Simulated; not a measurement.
The system is NaTcO4, space group I4_1/a.

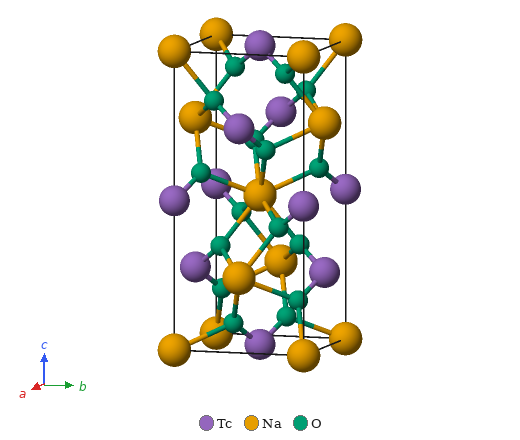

The structure (technetium purple, sodium orange, oxygen teal). Some periodic images of atoms are drawn too.

```cif
data_structure
_symmetry_space_group_name_H-M 'P 1'
_symmetry_Int_Tables_number 1
_cell_length_a 6.9652
_cell_length_b 6.9652
_cell_length_c 6.9652
_cell_angle_alpha 135.324
_cell_angle_beta 135.324
_cell_angle_gamma 65.027
_cell_volume 164.64
loop_
_atom_site_label
_atom_site_type_symbol
_atom_site_fract_x
_atom_site_fract_y
_atom_site_fract_z
_atom_site_occupancy
Tc1 Tc 0.50000 0.50000 0.00000 1
Tc2 Tc 0.25000 0.75000 0.50000 1
Na3 Na 0.00000 0.00000 0.00000 1
Na4 Na 0.75000 0.25000 0.50000 1
O5 O 0.56803 0.96157 0.86484 1
O6 O 0.45319 0.81803 0.10646 1
O7 O 0.09673 0.70319 0.13516 1
O8 O 0.71157 0.34673 0.89354 1
O9 O 0.18197 0.28843 0.63516 1
O10 O 0.29681 0.43197 0.39354 1
O11 O 0.65327 0.54681 0.36484 1
O12 O 0.03843 0.90327 0.60646 1
```

Method: DFT, PBE, plane-wave PAW, default files, scalar-relativistic, ground state. Run with cutoff 500 eV, 6×6×6 k-mesh, Fermi-Dirac occupations, smearing width 0.05 eV, k spacing 0.3 Å⁻¹, paw.

Question: Predict the electronic bands.

The 96 valence electrons fill 48 bands exactly, which allows a gap. On this path the gap is direct, 2.89 eV, with the valence top at Γ and the conduction bottom at Γ.

Electronic bands along the path, in eV, zero at the Fermi level; v1 is the highest filled band, c1 the lowest empty one:

```csv
point,v4,v3,v2,v1,c1,c2,c3,c4
Γ,-2.23,-1.68,-1.49,-1.49,1.40,1.68,2.20,2.21
X,-1.92,-1.92,-1.84,-1.84,1.98,1.98,2.16,2.16
Y,-2.00,-1.89,-1.80,-1.73,1.96,1.96,2.13,2.15
S,-1.95,-1.82,-1.66,-1.65,1.71,1.97,2.06,2.06
Γ,-2.23,-1.68,-1.49,-1.49,1.40,1.68,2.20,2.21
Z,-1.70,-1.70,-1.64,-1.64,1.64,1.64,1.99,1.99
S1,-1.95,-1.82,-1.66,-1.65,1.71,1.97,2.06,2.06
N,-1.94,-1.92,-1.74,-1.64,1.69,2.01,2.06,2.12
P,-1.94,-1.94,-1.83,-1.83,1.98,1.98,2.16,2.16
Y1,-2.00,-1.89,-1.80,-1.73,1.96,1.96,2.13,2.15
Z,-1.70,-1.70,-1.64,-1.64,1.64,1.64,1.99,1.99
jump to X,-1.92,-1.92,-1.84,-1.84,1.98,1.98,2.16,2.16
P,-1.94,-1.94,-1.83,-1.83,1.98,1.98,2.16,2.16
```

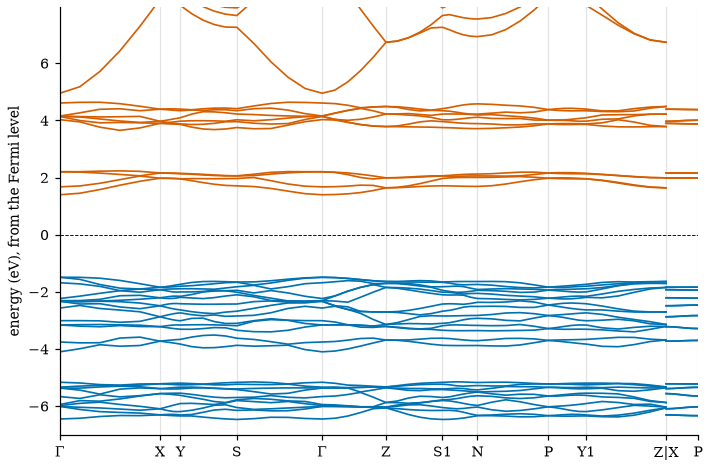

Electronic bands along the path; lines of filled and empty bands in two colours.

Run time: 16 s on 4 threads of AMD EPYC 7R13 (Zen 3), shared host (SCF and bands, PBE, NaTcO4, 12 atoms, k-mesh 6×6×6, cutoff 500 eV).

[Logs are printed without paths, hosts, clocks, repeated set-up lines and the standing remarks that a program may print on its own settings, such as how far it seeks lower states.]

[Hosts, paths, dates, database ids (printed as entryN), source tags and the programs' standing remarks are cut or masked in the printed files.]
